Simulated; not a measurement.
# Te_O in BiPO₄ by PBEsol and r²SCAN

Te on an O site (Te_O) in BiPO₄ (P2₁/m), in a supercell of 72 atoms, run with PBEsol and with r²SCAN, both on PBEsol geometries, the first with 2 × 2 × 2 k-points, the second with 1 × 1 × 1 k-points. Chemical potentials are those of the pure elements in each functional. For O that is the O-rich limit. Other conditions shift all charge states alike, by an amount that depends on the compounds of Te too. Each panel has its own valence edge at zero. The table lists the levels that lie inside the gap in both.

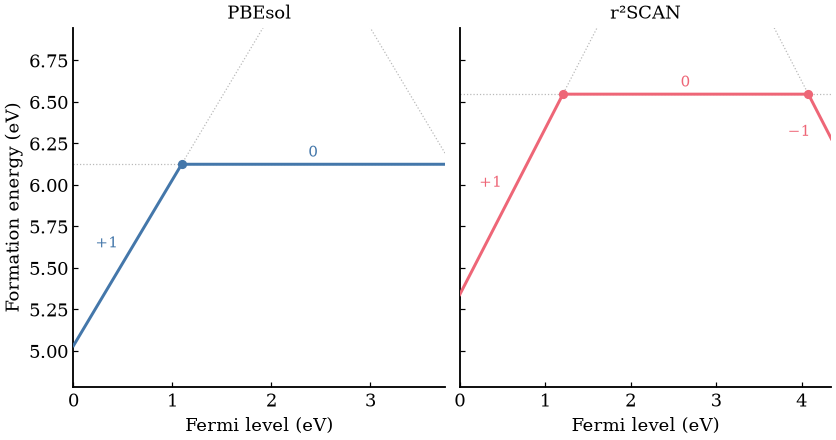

| level above the valence edge (eV) | PBEsol | r²SCAN |
| --- | --- | --- |
| ε(+1/0) | 1.09 | 1.21 |
| gap | 3.75 | 4.35 |

The gap opens from 3.75 eV in PBEsol to 4.35 eV in r²SCAN. Through the gap the lowest state goes +1 → 0 in PBEsol and +1 → 0 → −1 in r²SCAN. ε(+1/0) moves up by 0.11 eV, counted from each one's valence edge. Under these conditions the neutral defect costs 6.12 eV in PBEsol and 6.55 eV in r²SCAN. The k-points differ too, so differences of a tenth of an eV needn't come from the functional. Charge states from +1 to −1 were run. Dotted lines continue the other charge states. Whether BiPO₄ takes this structure at room conditions isn't tested here.

Unless a measurement is named, the values are calculated.

Measured cost of this study's runs, whether or not they are used above, all on 4 threads of Arm Neoverse V2, shared host:

| run | level | formula | atoms | charge | k-mesh | cutoff | runs | wall time |
| --- | --- | --- | --- | --- | --- | --- | --- | --- |
| relaxation of atoms | PBEsol, spin-polarised | Bi12TeP12O47 | 72 | -1 to +1 | 1×1×1 | 420 eV | 2 | 10 to 11 min each |
| relaxation of atoms | PBEsol | Bi12TeP12O47 | 72 | 0 | 1×1×1 | 420 eV | 1 | 4.1 min |
| relaxation of atoms | PBEsol | BiPO4 | 36 | 0 | 1×1×2 | 420 eV | 1 | 9 s |
| SCF and bands | PBEsol | BiPO4 | 12 | 0 | 6×4×6 | 420 eV | 2 | 51 to 54 s each |
| SCF and fields at the nuclei, from a saved state | PBEsol, spin-polarised | Bi12TeP12O47 | 72 | -1 to +1 | 2×2×2 | 420 eV | 2 | 4 to 4.5 min each |
| SCF, from a saved state | PBEsol | Bi12TeP12O47 | 72 | 0 | 2×2×2 | 420 eV | 3 | 1.8 to 2.3 min each |
| SCF | PBEsol | BiPO4 | 36 | 0 | 2×2×4 | 420 eV | 1 | 25 s |
| place-levels (post-processing) | PBEsol | Bi12TeP12O47 | 72 | 0 | – | – | 1 | 0.33 s |
| SCF and fields at the nuclei | r2SCAN, spin-polarised | Bi12TeP12O47 | 72 | -1 to +1 | 1×1×1 | 500 eV | 2 | 2.1 to 2.4 min each |
| SCF | r2SCAN | Bi12TeP12O47 | 72 | 0 | 1×1×1 | 500 eV | 1 | 46 s |
| SCF | r2SCAN | BiPO4 | 36 | 0 | 1×1×2 | 500 eV | 1 | 13 s |
| SCF and bands | r2SCAN | BiPO4 | 12 | 0 | 6×4×6 | 500 eV | 1 | 94 s |
| place-levels (post-processing) | r2SCAN | Bi12TeP12O47 | 72 | 0 | – | – | 1 | 0.19 s |

Each time is that of one step. Some steps read the files of earlier runs, which need not all be listed here.
